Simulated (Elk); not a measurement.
# NiI₂: density of states by spin

NiI₂ (space group R3̄m, No. 166), a = 3.892 Å and c = 19.634 Å. A PBE+U calculation with U = 6 eV on Ni d in Elk (10 × 10 × 10 k-points). Zero is the top of the valence band. The minority spin is drawn downwards.

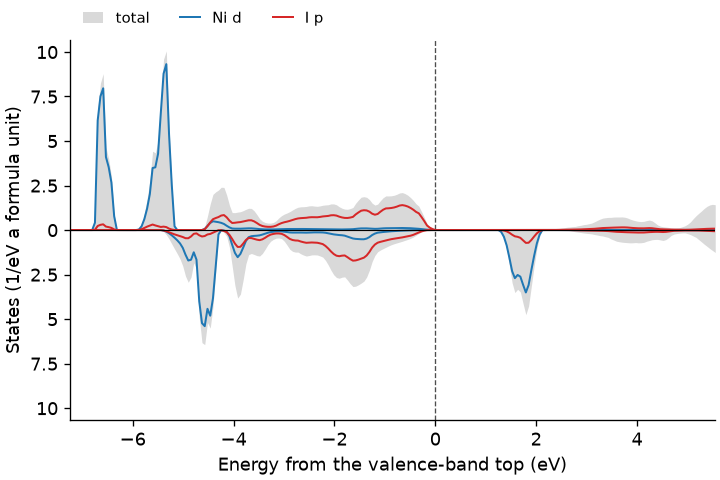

The majority spin holds 2.00 more electrons a formula unit than the minority spin, so the spin moment is 2.00 μB. No states of either spin lie in the 1.3 eV above zero. The Ni d states of the majority spin lie lower: their centre is at −5.6 eV, that of the minority spin at −2.2 eV, a splitting by exchange and U together of 3.4 eV. Gaps from PBE+U hang on the choice of U and are often still too small. Of the few simple magnetic orders tried, parallel moments have the lowest energy. That alone doesn't make NiI₂ a ferromagnet, since spirals and orders with longer periods weren't among them. The curves by orbital count only what lies inside spheres round the atoms. The run leaves out spin–orbit coupling, which for I splits and shifts bands noticeably.

The run (Elk, PBE+U, LAPW, spin-polarised, NiI2, 3 atoms, k-mesh 10×10×10) took 68 s on 16 threads of Arm Neoverse V2, shared host.
